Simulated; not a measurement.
# Single-point calculation of YbCuBi

System: YbCuBi (6 atoms in the cell).
Method: DFT PBE, scalar-relativistic, plane waves, PAW, no spin polarisation.

The structure derives from a Materials Project entry. Figures and captions count atoms from 1; the log counts them from 0 in places.

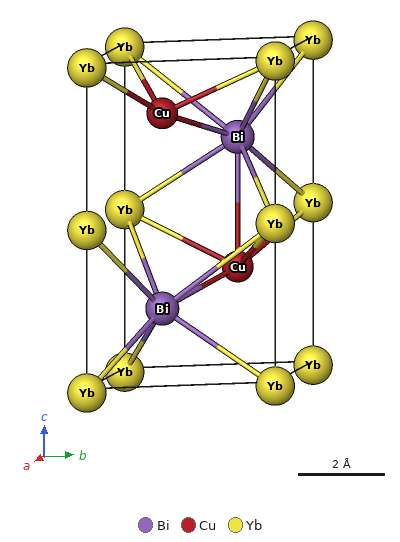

**Figure 1.** The structure as given in the input (ball-and-stick view of the cell of the calculation, seen slightly off an axis). An atom can appear more than once, as a periodic image. Near neighbours in the periodic cell (some may lie outside the picture): Bi has 4 Cu at 2.79 to 3.04 Å and 6 Yb at 3.21 to 3.38 Å; Cu has 4 Bi at 2.79 to 3.04 Å and 3 Yb at 2.98 Å; Yb has 6 Bi at 3.21 to 3.38 Å and 3 Cu at 2.98 Å.

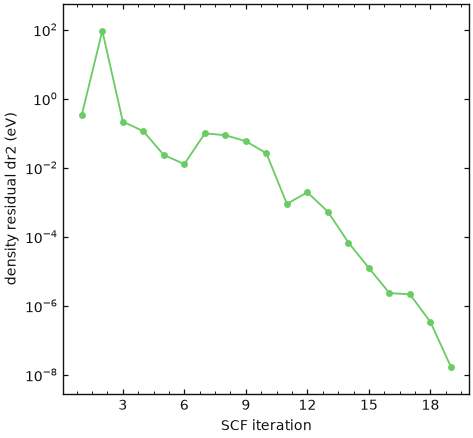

**Figure 2.** Convergence of the self-consistent field: density residual dr2 against the SCF iteration. The residual falls unevenly and jumps up by a factor of two or more 3 times on the way down.

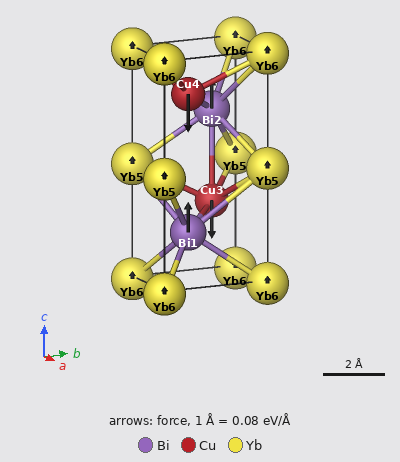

**Figure 3.** Forces on the atoms as black arrows (ball-and-stick view of the cell of the calculation, seen slightly off an axis; atoms are numbered from 1 in the order of the input). The largest act on Cu3, Cu4 (0.10 eV/Å); Bi1, Bi2 (0.08 eV/Å). The geometry is not a stationary point of this energy.

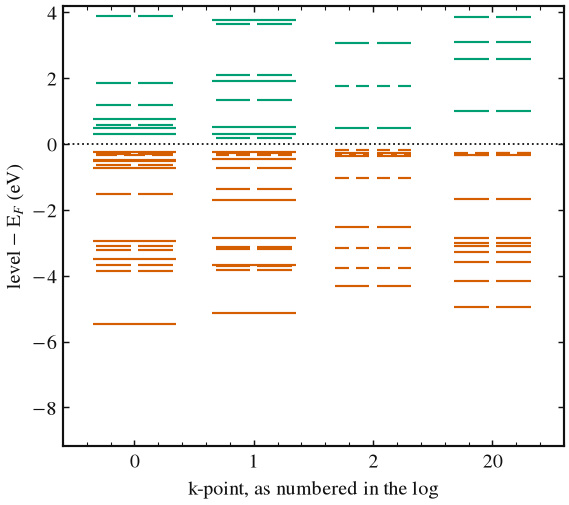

**Figure 4.** Kohn–Sham levels near the Fermi level (dotted) at the few k-points that the log prints; levels within 0.02 eV of each other stand side by side. The system is metallic on the full mesh.

The input and output of the run follow.

### Input
```yaml
crystal:
  lattice:
    - [4.65126158, 0.0, 0.0]
    - [-2.32563079, 4.02811069, 0.0]
    - [0.0, 0.0, 7.62806796]
  atoms:
    - { symbol: Bi, position: [0.6666666667, 0.3333333333, 0.218422] }
    - { symbol: Bi, position: [0.3333333333, 0.6666666667, 0.718422] }
    - { symbol: Cu, position: [0.3333333333, 0.6666666667, 0.319311] }
    - { symbol: Cu, position: [0.6666666667, 0.3333333333, 0.819311] }
    - { symbol: Yb, position: [0.0, 0.0, 0.487467] }
    - { symbol: Yb, position: [0.0, 0.0, 0.987467] }
basis:
  ecutwfc: 420
kpoints:
  mp_grid: { grid: [6, 6, 4] }
hamiltonian:
  xc: pbe
scf:
  occupations: { method: gaussian, width: 0.1 }
output:
  forces: true
  stress: true
  eigenvalues: true
```

Launched with:
```bash
dft run input.yaml --threads 8 --pin off --max-ram 14336MiB --backend cpu --events-out ev --progress --plain --runs-dir out
```

### Log
```
Engine: dft, aarch64-unknown-linux-gnu
Pseudopotentials: kind: paw
Pseudopotential: Bi, paw, valence charge 15, recommended cutoff 420 eV (normal), Bi.paw
Pseudopotential: Cu, paw, valence charge 19, recommended cutoff 420 eV (normal), Cu.paw
Pseudopotential: Yb, paw, valence charge 24, recommended cutoff 420 eV (normal), Yb.paw
Functional definition: PBE
  parameter kappa = 0.804
  parameter beta = 0.06672455060314922
  exchange = pbe_x(kappa = kappa, mu = beta*pi^2/3)
  correlation = pbe_c(beta = beta)
Crystal: 6 atoms, lattice volume = 142.918 Å³
Basis set: ecut = 420 eV, 2779 PW (Γ), exchange–correlation on 64×64×108 points (8 copies of the dense FFT grid, shifted against one another)
Bands: 70, of which v1, the nominal top of the filled ones, is band 58 counted from 1 (57 counted from 0)
Symmetry: 12 space group operations
Space group: P63mc (ITA 186), of the structure as read, at distance tolerance 5.2e-5 Å
k-points: 21 of 144 (time reversal used)
Non-local potential: Bi, projectors of the file, l = 0: 2, l = 1: 2, l = 2: 2, l = 3: 2
Non-local potential: Cu, projectors of the file, l = 0: 3, l = 1: 2, l = 2: 3, l = 3: 1
Non-local potential: Yb, projectors of the file, l = 0: 3, l = 1: 2, l = 2: 2, l = 3: 3
PAW form: soft (Blöchl's): semilocal exchange-correlation on the pseudo side does not see the compensation charge
PAW one-centre angular grid: Bi, 590 points (default); XC on 64 Gauss nodes
PAW one-centre angular grid: Cu, 590 points (default); XC on 64 Gauss nodes
PAW one-centre angular grid: Yb, 590 points (default); XC on 64 Gauss nodes
Initial density: superposition of atomic densities (neutral atoms: chi_scale 0, normalization atom), corrected by the library's trained network
Initial wavefunctions: pseudopotential atomic-orbital guess
Functional: x = pbe(κ = 0.804, μ = 0.2195149727645171), c = pbe(β = 0.06672455060314922)
SCF iter   1: F=—  HF=-65636.221152 eV  |F-HF|=—  |Δ(HF+E_count)|=         —  Δρ=1.54e-2  dr2=3.41e-1  ethr=1.77e-3  ⟨swp⟩=6.7  Hψ=6363  notcnv=0  defer=7
preconditioner: auto → LDOS  [insulator: Δε(μ)=0.235 eV  Ē_g=12.496 eV  σ=0.100 eV  W_gap=0.80  n_scr=36 (ndim 8)  ℏωp=30.4 eV  f_vac=0.011  D(μ)=1.02/eV (n_scr^D=2)  ε∞_Penn≈6.9  β→1.0]
SCF iter   2: F=—  HF=-65639.418034 eV  |F-HF|=—  |Δ(HF+E_count)|=    3.20e0  Δρ=2.65e-1  dr2=9.34e1  ethr=2.94e-4  ⟨swp⟩=5.9  Hψ=3516  notcnv=0  defer=146  recentre
preconditioner: auto → Kerker (q_TF=auto, 2.635 Å⁻¹)  [metal: Δε(μ)=0.006 eV  Ē_g=12.164 eV  σ=0.100 eV  W_gap=0.03  n_scr=36 (ndim 8)  ℏωp=30.4 eV  f_vac=0.008  D(μ)=56.18/eV (n_scr^D=1448)  β→0.5]
SCF iter   3: F=—  HF=-65636.203267 eV  |F-HF|=—  |Δ(HF+E_count)|=    3.21e0  Δρ=1.23e-2  dr2=2.18e-1  ethr=2.94e-4  ⟨swp⟩=3.9  Hψ=3596  notcnv=0  defer=58
SCF iter   4: F=—  HF=-65636.184001 eV  |F-HF|=—  |Δ(HF+E_count)|=   1.93e-2  Δρ=8.72e-3  dr2=1.15e-1  ethr=1.88e-4  ⟨swp⟩=1.8  Hψ=1859  notcnv=0  defer=59
SCF iter   5: F=—  HF=-65636.170374 eV  |F-HF|=—  |Δ(HF+E_count)|=   1.36e-2  Δρ=3.80e-3  dr2=2.34e-2  ethr=9.95e-5  ⟨swp⟩=1.7  Hψ=1413  notcnv=0  defer=59
SCF iter   6: F=—  HF=-65636.169917 eV  |F-HF|=—  |Δ(HF+E_count)|=   4.57e-4  Δρ=2.88e-3  dr2=1.28e-2  ethr=2.02e-5  ⟨swp⟩=1.8  Hψ=1446  notcnv=0  defer=20
automatic band count: iteration 6 solves 68 bands in place of 70: the levels show a gap, and the empty bands left out lie too high to hold charge; the band table lists the bands solved (type scf.n_extra_bands for more)
SCF iter   7: F=—  HF=-65636.179380 eV  |F-HF|=—  |Δ(HF+E_count)|=   9.46e-3  Δρ=8.42e-3  dr2=9.91e-2  ethr=1.10e-5  ⟨swp⟩=2.0  Hψ=2234  notcnv=0  defer=20  recentre
SCF iter   8: F=—  HF=-65636.177757 eV  |F-HF|=—  |Δ(HF+E_count)|=   1.62e-3  Δρ=8.01e-3  dr2=8.78e-2  ethr=1.10e-5  ⟨swp⟩=3.3  Hψ=2457  notcnv=0  defer=59
automatic band count: iteration 8 solves 70 bands in place of 68: the mixer's model of the atoms' shells is made anew from all levels, so the SCF keeps every band
SCF iter   9: F=—  HF=-65636.174135 eV  |F-HF|=—  |Δ(HF+E_count)|=   3.62e-3  Δρ=6.59e-3  dr2=5.89e-2  ethr=1.10e-5  ⟨swp⟩=1.3  Hψ=1720  notcnv=0  defer=63
SCF iter  10: F=—  HF=-65636.170918 eV  |F-HF|=—  |Δ(HF+E_count)|=   3.22e-3  Δρ=4.49e-3  dr2=2.63e-2  ethr=1.10e-5  ⟨swp⟩=1.3  Hψ=1408  notcnv=0  defer=63
SCF iter  11: F=—  HF=-65636.168776 eV  |F-HF|=—  |Δ(HF+E_count)|=   2.14e-3  Δρ=9.39e-4  dr2=9.01e-4  ethr=1.10e-5  ⟨swp⟩=2.0  Hψ=2095  notcnv=0  defer=63
SCF iter  12: F=—  HF=-65636.168240 eV  |F-HF|=—  |Δ(HF+E_count)|=   5.36e-4  Δρ=1.22e-3  dr2=1.94e-3  ethr=7.76e-7  ⟨swp⟩=2.0  Hψ=2537  notcnv=0  defer=63
SCF iter  13: F=—  HF=-65636.167907 eV  |F-HF|=—  |Δ(HF+E_count)|=   3.33e-4  Δρ=6.63e-4  dr2=5.33e-4  ethr=7.76e-7  ⟨swp⟩=2.0  Hψ=2424  notcnv=0  defer=63
SCF iter  14: F=—  HF=-65636.167899 eV  |F-HF|=—  |Δ(HF+E_count)|=   7.77e-6  Δρ=2.15e-4  dr2=6.84e-5  ethr=4.59e-7  ⟨swp⟩=2.0  Hψ=1646  notcnv=0  defer=63
SCF iter  15: F=—  HF=-65636.167901 eV  |F-HF|=—  |Δ(HF+E_count)|=   1.91e-6  Δρ=1.01e-4  dr2=1.24e-5  ethr=5.90e-8  ⟨swp⟩=2.0  Hψ=2181  notcnv=0  defer=63
SCF iter  16: F=—  HF=-65636.167899 eV  |F-HF|=—  |Δ(HF+E_count)|=   2.42e-6  Δρ=3.27e-5  dr2=2.34e-6  ethr=1.07e-8  ⟨swp⟩=2.0  Hψ=2317  notcnv=0  defer=63
SCF iter  17: F=—  HF=-65636.167899 eV  |F-HF|=—  |Δ(HF+E_count)|=   9.38e-8  Δρ=3.65e-5  dr2=2.16e-6  ethr=2.02e-9  ⟨swp⟩=2.0  Hψ=2471  notcnv=0  defer=63
SCF iter  18: F=—  HF=-65636.167899 eV  |F-HF|=—  |Δ(HF+E_count)|=   2.00e-7  Δρ=1.38e-5  dr2=3.39e-7  ethr=1.86e-9  ⟨swp⟩=1.3  Hψ=1389  notcnv=0  defer=63
SCF iter  19: F=-65636.167899 eV  HF=-65636.167899 eV  |F-HF|=9.43e-9  |Δ(HF+E_count)|=   4.71e-8  Δρ=2.65e-6  dr2=1.69e-8  ethr=8.62e-11  ⟨swp⟩=12.1  Hψ=9838  notcnv=0
SCF 1 converged in 19 iterations: F = -65636.167899 eV  dr2 = 1.69e-8
  greatest PAW one-centre occupation: 1.000 electrons in one spin orbital (limit 2), on the Cu atom at site 2 (counted from 0), in its partial waves of l = 0
SCF converged after 19 iterations
Free energy (F): -65636.167899 eV
Harris-Foulkes:  -65636.167899 eV  (|F-HF|=9.43e-9)
Internal energy: -65636.157899 eV  (E = F + TS)
E sigma→0 (E₀):  -65636.162899 eV
Entropy (-TS):   -0.010000 eV (-1.667 meV/atom)
Fermi energy:    13.597309 eV
--- Per-component energies (eV) ---
  E_band       = -822.089326
  E_kinetic    = 1921.055326
  E_local      = -24613.655474  (includes V_loc(G=0)·N_el)
  E_nonlocal   = 3006.920353
  E_hartree    = 10526.005365
  E_xc         = -807.408845
  E_vxc        = -925.899746  (∫ρ·V_xc dr)
  E_paw        = -39372.188201  (= ΣΔE_a)
  E_vpaw       = -1262.511673  (= ΣTr[D̂ρ^β])
  E_aug_tail   = -0.000286  (compensation charges beyond the density's cutoff)
  E_ewald      = -16296.886135
  E_smearing   = -0.010000  (= −TS)
  E_closure    = 0.000000  (closes the sum)
  Σ components = -65636.167899   (vs F -65636.167899, Δ=0.00e0)
--- Forces (eV/Å), atoms counted from 1 ---
  atom   1  Bi     0.00000000    -0.00000000     0.08121979
  atom   2  Bi     0.00000000     0.00000000     0.08121979
  atom   3  Cu     0.00000000     0.00000000    -0.10210958
  atom   4  Cu     0.00000000    -0.00000000    -0.10210958
  atom   5  Yb     0.00000000     0.00000000     0.02087576
  atom   6  Yb     0.00000000    -0.00000000     0.02087576
  max |Σ_I F_I| component: 2.81e-5 eV/Å
--- Stress (GPa, compression-positive) ---
        0.517666      -0.000000       0.000000
       -0.000000       0.517666       0.000000
        0.000000       0.000000      -0.577497
  P = ⅓ Tr σ = 0.1526 GPa (1.526 kbar)
--- Band table (eV; the first three rows and the last of 21) ---
  k-point 0: bands = ["-99.3195", "-99.3195", "-56.7324", "-56.7324", "-56.7324", "-56.7324", "-56.6441", "-56.6441", "-37.9462", "-37.9423", "-10.4868", "-10.3850", "-10.3850", "-10.3692", "-10.3692", "-10.3246", "-9.1809", "-9.1809", "-9.1777", "-9.1777", "-9.1634", "-9.1569", "-9.1519", "-9.1519", "-9.1476", "-9.1476", "1.5339", "2.4428", "8.1353", "9.7308", "9.7308", "9.9262", "9.9262", "10.1129", "10.3830", "10.3830", "10.5000", "10.5000", "10.6466", "12.0874", "12.0874", "12.8684", "12.9505", "12.9505", "13.0674", "13.1015", "13.2531", "13.2548", "13.2548", "13.2965", "13.2965", "13.3197", "13.3197", "13.3332", "13.3354", "13.3486", "13.8952", "14.0787", "14.1654", "14.1654", "14.3508", "14.7649", "14.7649", "15.4566", "15.4566", "17.4718", "17.4718", "18.0158", "18.0158", "18.0590"]
  k-point 1: bands = ["-99.3195", "-99.3195", "-56.7324", "-56.7324", "-56.7324", "-56.7324", "-56.6441", "-56.6441", "-37.9456", "-37.9429", "-10.4635", "-10.3828", "-10.3828", "-10.3715", "-10.3715", "-10.3489", "-9.1789", "-9.1789", "-9.1767", "-9.1767", "-9.1624", "-9.1578", "-9.1527", "-9.1527", "-9.1497", "-9.1497", "1.6460", "2.2820", "8.4798", "9.7616", "9.7616", "9.8998", "9.8998", "9.9209", "10.3955", "10.3955", "10.4770", "10.4770", "10.7451", "11.8950", "12.2234", "12.2234", "12.8687", "12.8687", "13.1399", "13.2540", "13.2584", "13.2613", "13.2613", "13.3031", "13.3031", "13.3201", "13.3201", "13.3335", "13.3350", "13.3570", "13.7687", "13.7687", "13.8837", "14.1008", "14.9246", "14.9246", "15.4935", "15.7007", "15.7007", "17.2459", "17.2459", "17.3572", "17.8909", "18.8738"]
  k-point 2: bands = ["-99.3195", "-99.3195", "-56.7324", "-56.7324", "-56.7324", "-56.7324", "-56.6441", "-56.6441", "-37.9443", "-37.9443", "-10.4067", "-10.4067", "-10.3772", "-10.3772", "-10.3772", "-10.3772", "-9.1762", "-9.1762", "-9.1762", "-9.1762", "-9.1600", "-9.1600", "-9.1528", "-9.1528", "-9.1528", "-9.1528", "1.9408", "1.9408", "9.2709", "9.2709", "9.8329", "9.8329", "9.8329", "9.8329", "10.4312", "10.4312", "10.4312", "10.4312", "11.0894", "11.0894", "12.5661", "12.5661", "12.5661", "12.5661", "13.2216", "13.2216", "13.2800", "13.2800", "13.2800", "13.2800", "13.2838", "13.2838", "13.3343", "13.3343", "13.4184", "13.4184", "13.4184", "13.4184", "14.0893", "14.0893", "15.3490", "15.3490", "15.3490", "15.3490", "16.6637", "16.6637", "18.0589", "18.0589", "18.1686", "18.1686"]
  k-point 20: bands = ["-99.3195", "-99.3195", "-56.7324", "-56.7324", "-56.7324", "-56.7324", "-56.6441", "-56.6441", "-37.9438", "-37.9438", "-10.4144", "-10.4144", "-10.4004", "-10.4004", "-10.3791", "-10.3791", "-9.1779", "-9.1779", "-9.1752", "-9.1752", "-9.1576", "-9.1576", "-9.1507", "-9.1507", "-9.1499", "-9.1499", "2.5496", "2.5496", "8.6446", "8.6446", "9.4397", "9.4397", "10.0280", "10.0280", "10.3304", "10.3304", "10.5122", "10.5122", "10.5756", "10.5756", "10.7313", "10.7313", "11.9168", "11.9168", "13.2499", "13.2499", "13.2725", "13.2725", "13.2764", "13.2764", "13.3012", "13.3012", "13.3171", "13.3171", "13.3341", "13.3341", "13.3363", "13.3363", "14.5844", "14.5844", "16.1738", "16.1738", "16.6802", "16.6802", "17.4372", "17.4372", "17.9852", "17.9852", "18.0945", "18.0945"]
```

### Summary

| quantity | value |
| --- | --- |
| outcome | converged |
| space group (tolerance 0.01 Å) | P6₃mc (186) |
| electrons treated | 116 |
| free energy | −65636.1679 eV |
| Fermi energy | 13.597 eV |
| gap on the k-point mesh | none (metallic) |
| pressure | 0.15 GPa |
| largest force (length of the vector) | 0.102 eV/Å |
| hardware | 8 threads of Arm Neoverse V1, 24 GiB of memory available, shared host |
| wall time | 6.1 s (CPU time 46 s) |
| peak memory | 0.8 GiB |

### Remarks

Spin–orbit coupling is left out, which matters for Bi.
